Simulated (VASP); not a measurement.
**Bi2Te3 (Tellurobismuthite): cell size against the level of theory**

Which functional gives the lattice of Bi2Te3 (Tellurobismuthite) as experiment finds it, and is a dearer one worth its cost? The levels: PBE, LDA, r2SCAN and PBE + D3(BJ). LASPH is on for some levels and off for others; the table marks which. The start is a cell from a database of measured crystal structures.

Program: VASP 6.6.1. Level of theory: PBE; plane waves and PAW (Bi_d, Te), in the first sound run; inputs show where later runs differ. Results are calculated unless marked as measured.

Experimental background.

For Bi2Te3, rhombohedral tetradymite-type layered structure (powder from self-flux grown single crystal, 300 K), “Unexplored photoluminescence from bulk and mechanically exfoliated few layers of Bi2Te3” (2018, pmc:6004008) gives, by powder XRD, Rietveld refinement: lattice constant a (a, hexagonal setting) 4.3866 ± 0.0002 Å [measurement temperature not stated; room temperature presumed]; lattice constant c (c, hexagonal setting) 30.4978 ± 0.0013 Å [measurement temperature not stated; room temperature presumed].

The database entry behind the starting cell differs from later determinations by our own check (a about 0.25 % long), so it need not match the best structure at ambient conditions.

### Step 1. Starting point

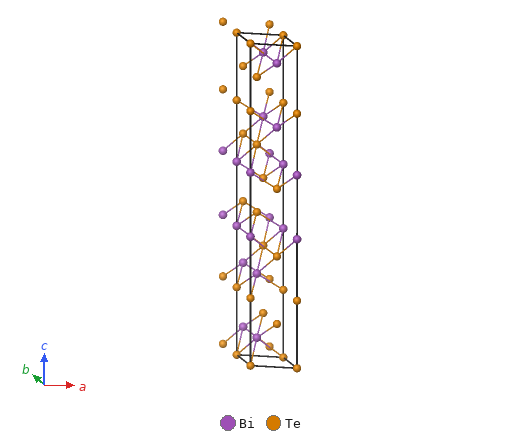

The cell as given, slightly off an axis (bismuth purple, tellurium orange). 1×2×1 cells are drawn. This picture shows the conventional cell, with its axes. Bonds to atoms that aren't drawn are left out. Some periodic images of atoms are drawn too.

Structure file:

```
Bi Te
1.0
    -2.19750    3.80618    0.00000
     2.19750    3.80618    0.00000
    -2.19750   -1.26873  -10.14667
Bi Te
2 3
Direct
  0.40046 0.19908 0.79862
  0.59954 0.80092 0.20138
  0.00000 0.00000 0.00000
  0.79030 0.41940 0.62910
  0.20970 0.58060 0.37090
```

### Step 2. Relaxation with PBE

Properties are meant for the cell that this level of theory prefers, so cell and atoms are relaxed first (ISIF = 3) until forces and stress are small; EDIFFG sets the threshold. PBE, the usual starting point, adds the gradient of the density.

INCAR reads:

```
SYSTEM = Bi2Te3
PREC = Accurate
ENCUT = 520
EDIFF = 1E-06
NELM = 100
ISMEAR = -1
SIGMA = 0.05
LREAL = .FALSE.
ALGO = Normal
GGA = PE
NBANDS = 30
LORBIT = 11
LWAVE = .FALSE.
LCHARG = .FALSE.
KPAR = 2
IBRION = 2
NSW = 60
ISIF = 3
EDIFFG = -0.01
```

POSCAR reads:

```
Bi2Te3
1.0
   -2.1975000000      3.8061816496      0.0000000000
    2.1975000000      3.8061816496      0.0000000000
   -2.1975000000     -1.2687272165    -10.1466666667
Bi Te
2 3
Direct
    0.4004600000      0.1990800000      0.7986200000
    0.5995400000      0.8009200000      0.2013800000
    0.0000000000      0.0000000000      0.0000000000
    0.7903000000      0.4194000000      0.6291000000
    0.2097000000      0.5806000000      0.3709000000
```

KPOINTS reads:

```
Automatic mesh
0
Gamma
6 6 6
0 0 0
```

Potentials, in the order of the species: Bi_d and Te (PBE family, release 64).

Launch:

```bash
> mpirun -np 2 vasp_std
```

Output:

```text
[banner, memory and clock lines left out]
running    2 mpi-ranks, on    1 nodes
 distrk:  each k-point on    1 cores,    2 groups
 distr:  one band on    1 cores,    1 groups

 POSCAR found type information on POSCAR BiTe
 POSCAR found :  2 types and       5 ions
 LDA part: xc-table for (Slater+PW92), standard interpolation
 POSCAR, INCAR and KPOINTS ok, starting setup
 FFT: planning ... GRIDC
 FFT: planning ... GRID_SOFT
 FFT: planning ... GRID
 WAVECAR not read
 entering main loop
       N       E                     dE             d eps       ncg     rms          rms(c)
DAV:   1     0.438706217195E+03    0.43871E+03   -0.21974E+04  1920   0.155E+03
DAV:   2     0.308404664372E+02   -0.40787E+03   -0.39406E+03  2016   0.393E+02
DAV:   3    -0.164334874241E+02   -0.47274E+02   -0.45073E+02  2470   0.145E+02
DAV:   4    -0.185060249049E+02   -0.20725E+01   -0.20552E+01  2148   0.315E+01
DAV:   5    -0.186099997130E+02   -0.10397E+00   -0.10391E+00  2806   0.724E+00    0.762E+00
DAV:   6    -0.183255958081E+02    0.28440E+00   -0.46482E-01  2330   0.491E+00    0.577E+00
DAV:   7    -0.183357868277E+02   -0.10191E-01   -0.24454E-01  2404   0.219E+00    0.115E+00
DAV:   8    -0.183366535753E+02   -0.86675E-03   -0.30143E-02  2172   0.106E+00    0.633E-01
DAV:   9    -0.183365892203E+02    0.64355E-04   -0.28834E-03  2194   0.379E-01    0.377E-01
DAV:  10    -0.183369432354E+02   -0.35402E-03   -0.98770E-04  2136   0.157E-01    0.861E-02
DAV:  11    -0.183369843055E+02   -0.41070E-04   -0.67266E-05  2534   0.517E-02    0.455E-02
DAV:  12    -0.183369925433E+02   -0.82378E-05   -0.15409E-05  1874   0.194E-02    0.211E-02
DAV:  13    -0.183369932480E+02   -0.70469E-06   -0.58519E-06  1850   0.120E-02
   1 F= -.18336993E+02 E0= -.18336846E+02  d E =-.183370E+02
 curvature:   0.00 expect dE= 0.000E+00 dE for cont linesearch  0.000E+00
 trial: gam= 0.00000 g(F)=  0.214E-02 g(S)=  0.119E+00 ort = 0.000E+00 (trialstep = 0.100E+01)
 search vector abs. value=  0.121E+00
 bond charge predicted
       N       E                     dE             d eps       ncg     rms          rms(c)
DAV:   1    -0.196279733901E+02   -0.12910E+01   -0.40514E+01  2428   0.735E+01    0.611E+00
DAV:   2    -0.186077396247E+02    0.10202E+01   -0.20329E+00  2380   0.165E+01    0.262E+00
DAV:   3    -0.183617627128E+02    0.24598E+00   -0.86670E-01  2428   0.942E+00    0.445E-01
DAV:   4    -0.183614743832E+02    0.28833E-03   -0.32750E-02  2702   0.128E+00    0.465E-01
DAV:   5    -0.183610502354E+02    0.42415E-03   -0.30374E-03  2398   0.404E-01    0.251E-01
DAV:   6    -0.183610056086E+02    0.44627E-04   -0.69099E-04  2500   0.153E-01    0.682E-02
DAV:   7    -0.183610100963E+02   -0.44876E-05   -0.42812E-05  2468   0.614E-02    0.286E-02
DAV:   8    -0.183610161464E+02   -0.60501E-05   -0.50405E-06  1808   0.124E-02    0.841E-03
DAV:   9    -0.183610192142E+02   -0.30678E-05   -0.14082E-06  1290   0.114E-02    0.233E-03
DAV:  10    -0.183610192783E+02   -0.64128E-07   -0.35376E-07  1140   0.537E-03
   2 F= -.18361019E+02 E0= -.18360900E+02  d E =-.240260E-01
[... from here on, the cycles between the ionic steps are left out ...]
   3 F= -.18373693E+02 E0= -.18373564E+02  d E =-.366993E-01
   4 F= -.18373676E+02 E0= -.18373548E+02  d E =-.366823E-01
   5 F= -.18376360E+02 E0= -.18376225E+02  d E =-.268404E-02
   6 F= -.18380181E+02 E0= -.18380023E+02  d E =-.650524E-02
   7 F= -.18382993E+02 E0= -.18382845E+02  d E =-.281191E-02
   8 F= -.18387532E+02 E0= -.18387415E+02  d E =-.735134E-02
   9 F= -.18388958E+02 E0= -.18388848E+02  d E =-.142605E-02
  10 F= -.18391133E+02 E0= -.18391038E+02  d E =-.360067E-02
  11 F= -.18390798E+02 E0= -.18390728E+02  d E =-.326629E-02
  12 F= -.18391733E+02 E0= -.18391650E+02  d E =-.420134E-02
  13 F= -.18392403E+02 E0= -.18392325E+02  d E =-.669347E-03
  14 F= -.18394019E+02 E0= -.18393955E+02  d E =-.228576E-02
  15 F= -.18395583E+02 E0= -.18395541E+02  d E =-.384950E-02
  16 F= -.18395678E+02 E0= -.18395640E+02  d E =-.394422E-02
  17 F= -.18395855E+02 E0= -.18395814E+02  d E =-.177777E-03
  18 F= -.18395856E+02 E0= -.18395816E+02  d E =-.178753E-03
 curvature:  -1.06 expect dE=-0.124E-03 dE for cont linesearch -0.455E-06
 trial: gam= 0.47675 g(F)=  0.889E-06 g(S)=  0.117E-03 ort =-0.133E-04 (trialstep = 0.142E+01)
 search vector abs. value=  0.199E-03
 bond charge predicted
       N       E                     dE             d eps       ncg     rms          rms(c)
DAV:   1    -0.183975006751E+02   -0.16440E-02   -0.95775E-02  2870   0.245E+00    0.233E-01
DAV:   2    -0.183962339607E+02    0.12667E-02   -0.30343E-03  2352   0.577E-01    0.106E-01
DAV:   3    -0.183959186632E+02    0.31530E-03   -0.85855E-04  2544   0.289E-01    0.353E-02
DAV:   4    -0.183958957367E+02    0.22926E-04   -0.11219E-04  2668   0.908E-02    0.175E-02
DAV:   5    -0.183958920569E+02    0.36798E-05   -0.12379E-05  2422   0.302E-02    0.832E-03
DAV:   6    -0.183958910262E+02    0.10307E-05   -0.19434E-06  1208   0.110E-02    0.257E-03
DAV:   7    -0.183958909514E+02    0.74830E-07   -0.36426E-07  1032   0.594E-03
  19 F= -.18395891E+02 E0= -.18395848E+02  d E =-.345485E-04
 trial-energy change:   -0.000035  1 .order   -0.000037   -0.000158    0.000083
 step:   0.9314(harm=  0.9314)  dis= 0.00111  next Energy=   -18.395908 (dE=-0.518E-04)
 reached required accuracy - stopping structural energy minimisation
```

Wall time 8.6 min (2 MPI ranks of Intel Xeon 6975P-C (Granite Rapids), shared host); peak memory 0.8 GiB; 17 min of CPU time.

The logs omit lines about the potential files and the build; timing stands in the text.

OUTCAR, selected parts (step 2):

```text
ion  position               nearest neighbor table
   1  0.400  0.199  0.799-   4 3.07   4 3.07   4 3.07   3 3.26   3 3.26   3 3.26
   2  0.600  0.801  0.201-   5 3.07   5 3.07   5 3.07   3 3.26   3 3.26   3 3.26
   3  0.000  0.000  0.000-   1 3.26   2 3.26   2 3.26   1 3.26   2 3.26   1 3.26
   4  0.790  0.419  0.629-   1 3.07   1 3.07   1 3.07   5 3.65   5 3.65   5 3.65
   5  0.210  0.581  0.371-   2 3.07   2 3.07   2 3.07   4 3.65   4 3.65   4 3.65

  LATTYP: Found a trigonal (rhomboedric) cell.
 ALAT       =    10.4591356930
 COS(alpha) =     0.9117131202

 Subroutine GETGRP returns: Found 12 space group operations
 (whereof 12 operations were pure point group operations)

The static configuration has the point symmetry D_3d.

 Found     32 irreducible k-points:

   k-points           NKPTS =     32   k-points in BZ     NKDIM =     32   number of bands    NBANDS=     30

   dimension x,y,z NGX =    36 NGY =   36 NGZ =   80
   dimension x,y,z NGXF=    72 NGYF=   72 NGZF=  160

   ENCUT  =  520.0 eV  38.22 Ry    6.18 a.u.   8.17  8.17 19.45*2*pi/ulx,y,z

   NELECT =      48.0000    total number of electrons

 k-points in reciprocal lattice and weights: Automatic mesh
   0.00000000  0.00000000  0.00000000       0.005
   0.16666667  0.00000000  0.00000000       0.028
   0.33333333 -0.00000000 -0.00000000       0.028
   0.50000000 -0.00000000  0.00000000       0.014
   0.00000000  0.16666667  0.00000000       0.028
   0.33333333  0.16666667  0.00000000       0.028
   0.50000000  0.16666667  0.00000000       0.056
  -0.33333333  0.16666667  0.00000000       0.056
  -0.16666667  0.16666667  0.00000000       0.056
[...]
-0.16666667  0.16666667  0.33333333       0.028
   0.00000000  0.00000000  0.50000000       0.005

 average (electrostatic) potential at core
       1-106.0108       2-106.0108       3 -88.7350       4 -88.9059       5 -88.9059

 E-fermi :   5.3986

 k-point     1 :       0.0000    0.0000    0.0000
  band No.  band energies     occupation
    ...
     20       3.8253      2.00000
     21       3.8253      2.00000
     22       4.5174      2.00000
     23       4.5174      2.00000
     24       5.1487      1.98658
     25       5.6279      0.02019
     26       6.1890      0.00000
     27       6.1890      0.00000
     28       7.1783      0.00000
     29       7.3822      0.00000
    ...

 k-point     2 :       0.1667    0.0000    0.0000
  band No.  band energies     occupation
    ...
     20       3.6352      2.00000
     21       4.1366      2.00000
     22       4.3034      2.00000
     23       4.4440      2.00000
     24       4.7476      2.00000
     25       6.4576      0.00000
     26       6.6481      0.00000
     27       6.7984      0.00000
     28       7.3519      0.00000
     29       7.5004      0.00000
    ...

 k-point     3 :       0.3333   -0.0000   -0.0000
  band No.  band energies     occupation
    ...
     20       2.9863      2.00000
     21       3.0582      2.00000
     22       4.1019      2.00000
     23       4.4605      2.00000
     24       4.6221      2.00000
     25       6.2153      0.00000
     26       6.8219      0.00000
     27       7.1699      0.00000
     28       8.0259      0.00000
     29       8.3706      0.00000
    ...

  Total       -0.0300516     -0.0300516     -0.0172050     -0.0000000      0.0000000     -0.0000000
  in kB       -0.2646215     -0.2646215     -0.1514998     -0.0000000      0.0000000     -0.0000000
  external PRESSURE =      -0.2269143 kB  Pullay stress =       0.0000000 kB

  energy-cutoff  :      520.00
  volume of cell :      181.95
      direct lattice vectors                 reciprocal lattice vectors
    -2.223736849  3.851625205 -0.000000000    -0.224846748  0.129815331  0.031382156
     2.223736849  3.851625205 -0.000000000     0.224846748  0.129815331 -0.062764312
    -2.223736849 -1.283875068-10.621747363     0.000000000 -0.000000000 -0.094146468

 POSITION                                       TOTAL-FORCE (eV/Angst)
 -----------------------------------------------------------------------------------
     -2.22374      1.28388     -8.56957         0.000000      0.000000     -0.006730
      0.00000      5.13550     -2.05218        -0.000000     -0.000000      0.006730
     -0.00000      0.00000     -0.00000         0.000000     -0.000000      0.000000
     -2.22374      3.85163     -6.84510         0.000000      0.000000     -0.000581
     -0.00000      2.56775     -3.77665        -0.000000     -0.000000      0.000581
 -----------------------------------------------------------------------------------
    total drift:                                0.000000      0.000000      0.000000

  FREE ENERGIE OF THE ION-ELECTRON SYSTEM (eV)
  ---------------------------------------------------
  free  energy   TOTEN  =       -18.3958909514 eV

  energy  without entropy=      -18.3958041096  energy(sigma->0) =      -18.39584753

 reached required accuracy - stopping structural energy minimisation

 total charge
# of ion       s       p       d       tot
------------------------------------------
    1        1.602   1.106   9.942  12.650
    2        1.602   1.106   9.942  12.650
    3        1.382   1.970   0.020   3.372
    4        1.400   1.915   0.019   3.334
    5        1.400   1.915   0.019   3.334
--------------------------------------------------
tot          7.386   8.012  19.943  35.341

[... 3 further parts left out ...]
```

The gap is read on the k-mesh alone, so it is an upper bound where the band edges lie off the mesh. The bonds form layers, held to each other by dispersion, which PBE lacks, so the spacing between them is unreliable. The run keeps the 12 symmetry operations of its start, so it cannot find a distortion of lower symmetry.

Step by step:

```csv
step,energy less that of the first step (eV),largest force (eV/Å),pressure (GPa),volume (Å³)
1,0.0000,0.1286,1.91,169.74
2,-0.0240,0.3163,-0.98,179.87
3,-0.0367,0.1775,0.03,176.00
4,-0.0367,0.1825,-0.01,176.12
5,-0.0394,0.1471,-0.03,176.51
6,-0.0432,0.1171,-0.06,177.67
7,-0.0460,0.0993,0.05,177.50
8,-0.0505,0.0444,0.38,176.99
9,-0.0520,0.0239,0.29,177.43
10,-0.0541,0.0498,0.08,178.46
11,-0.0538,0.1349,-0.31,180.53
12,-0.0547,0.0878,-0.09,179.38
13,-0.0554,0.0824,-0.09,179.60
14,-0.0570,0.0664,-0.08,180.24
15,-0.0586,0.0382,-0.04,181.51
16,-0.0587,0.0304,-0.02,181.88
17,-0.0589,0.0013,0.05,181.61
18,-0.0589,0.0030,0.05,181.62
19,-0.0589,0.0067,-0.02,181.95
```

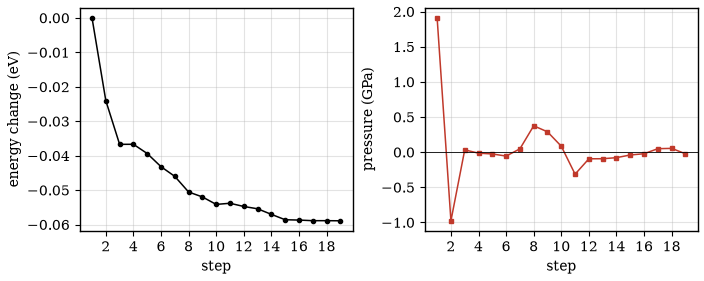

Energy and pressure along the relaxation.

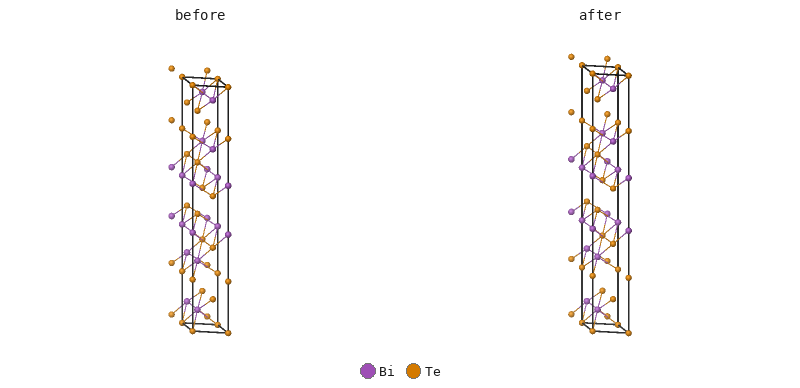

Before and after, at one scale. Bonds to atoms that aren't drawn are left out.

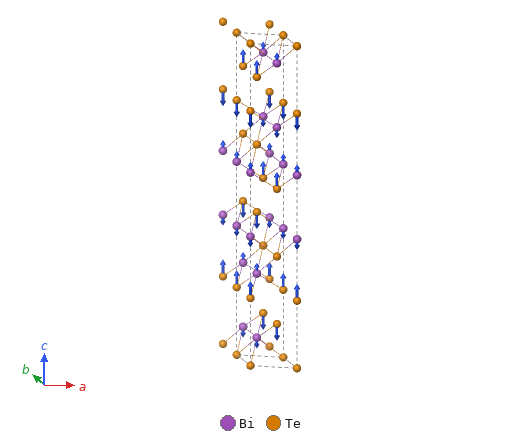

Displacements in the relaxation, exaggerated, measured against the changing cell; the longest in the cell stands for 0.16 Å. Bonds to atoms that aren't drawn are left out. 1×2×1 conventional cells are drawn. Some periodic images of atoms are drawn too.

```csv
"conventional cell, symmetrised",before,after,change
a (Å),4.395,4.447,+1.2 %
b (Å),4.395,4.447,+1.2 %
c (Å),30.440,31.865,+4.7 %
volume (Å³/atom),33.95,36.39,+7.2 %
```

The atoms that moved most (Å, as changes of fractional coordinates times the final cell):

```csv
atom,dx,dy,dz,length
Te5,0.000,0.000,0.163,0.163
Te4,0.000,0.000,-0.163,0.163
Bi1,0.000,0.000,-0.087,0.087
Bi2,0.000,0.000,0.087,0.087
```

The relaxed structure:

```cif
data_structure
_symmetry_space_group_name_H-M 'P 1'
_symmetry_Int_Tables_number 1
_cell_length_a 4.4475
_cell_length_b 4.4475
_cell_length_c 10.9277
_cell_angle_alpha 101.741
_cell_angle_beta 90.000
_cell_angle_gamma 60.000
_cell_volume 181.95
loop_
_atom_site_label
_atom_site_type_symbol
_atom_site_fract_x
_atom_site_fract_y
_atom_site_fract_z
_atom_site_occupancy
Bi1 Bi 0.39774 0.20453 0.80679 1
Bi2 Bi 0.60226 0.79547 0.19321 1
Te3 Te 0.00000 0.00000 0.00000 1
Te4 Te 0.78519 0.42963 0.64444 1
Te5 Te 0.21481 0.57037 0.35556 1
```

This step gave:

```yaml
electrons: 48
bands: 30
irreducible_k_points: 32
symmetry_operations: 12
free_energy_toten: -18.40 eV
fermi_energy: 5.399 eV
pressure: -0.02269 GPa
metallic: no
valence_top_at_k: 0, 0, 0
conduction_bottom_at_k: 0, 0, 0
least_direct_gap_at_k: 0, 0, 0
scf_cycles_over_all_ionic_steps: 141
gap_on_the_k_mesh: 0.4792 eV
least_direct_gap_on_the_k_mesh: 0.4792 eV
```

It ends with a largest force of 0.007 eV/Å and a pressure of -0.02 GPa. The volume lies +7.2 % from that of the database's start. The conventional cell has a = 4.447 and c = 31.865 Å.

[end of part 1 of 3]

[Lines on the potential files, build, host, timing and source positions are cut from VASP's logs without a mark.]

[Logs are printed without paths, hosts, clocks, repeated set-up lines and the standing remarks that a program may print on its own settings, such as how far it seeks lower states.]

[Hosts, paths, dates, database ids (printed as entryN), source tags and the programs' standing remarks are cut or masked in the printed files.]

[A measured line is paired with the nearest computed mode of its activity, which favours agreement.]

[In band tables of VASP the shares of atoms and orbitals are scaled to a sum of 1 inside the atoms' spheres.]
